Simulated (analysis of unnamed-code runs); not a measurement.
# Gap states of V_S(1) in a monolayer of As₂S₃

An S vacancy (V_S(1)) in a single layer of As₂S₃, cut from the P2₁/c crystal, in a cell of 30 atoms before the defect (PBE). None of the levels drawn is filled. The number in brackets tells inequivalent sites apart, in the order of the run's input.

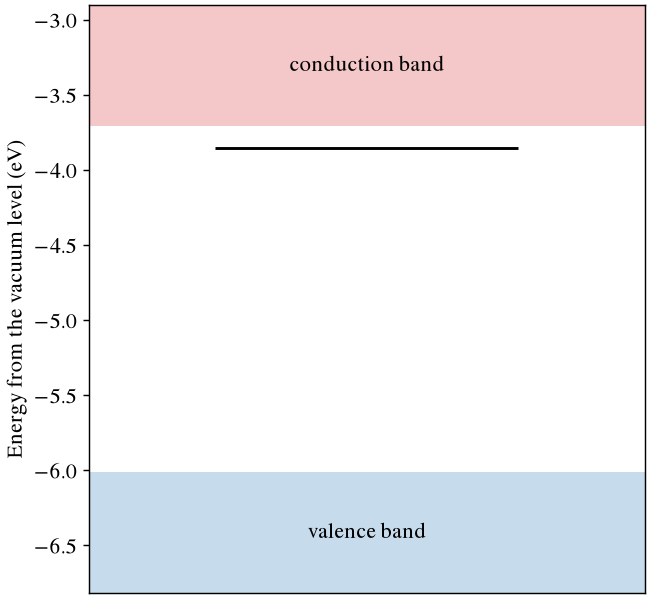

The host's gap runs from 6.01 to 3.71 eV below the vacuum, so it is 2.31 eV wide. PBE makes the gap too small as a rule. More than 0.15 eV from its edges the defect has no filled level, and one empty one, 2.16 eV above the valence edge. The neutral defect costs 0.38 eV under As-rich and 0.62 eV under S-rich conditions. One more level (one filled) lies closer to the band edges and is left out, since in such a cell it can't be told from the host's. The layer was cut from the bulk crystal; whether it can stand alone isn't tested. These are one-particle levels of the neutral defect at the zone centre; they show where charge could go, not at which Fermi level the charge changes.

Unless a measurement is named, the values are calculated.

Measured cost of this study's runs, whether or not they are used above (cutoff 420 eV), all on 4 threads of Arm Neoverse V1, shared host:

| run | level | formula | atoms | k-mesh | wall time |
| --- | --- | --- | --- | --- | --- |
| cell relaxation | PBE | As2S3 | 10 | 8×3×1 | 4.9 min |
| SCF | PBE | As2S3 | 30 | 2×2×1 | 27 s |
| relaxation of atoms | PBE | As2S3 | 30 | 2×2×1 | 2.1 min |
| SCF and bands | PBE | As2S3 | 10 | 6×2×1 | 3.7 min |
| relaxation of atoms | PBE | As12S17 | 29 | 2×2×1 | 5.4 min |
| relaxation of atoms | PBE, spin-polarised | As12S17 | 29 | 2×2×1 | 9 min |
| SCF | PBE | As12S17 | 29 | 2×2×1 | 2 min |
| SCF | PBE, spin-polarised | As12S17 | 29 | 2×2×1 | 6.4 min |
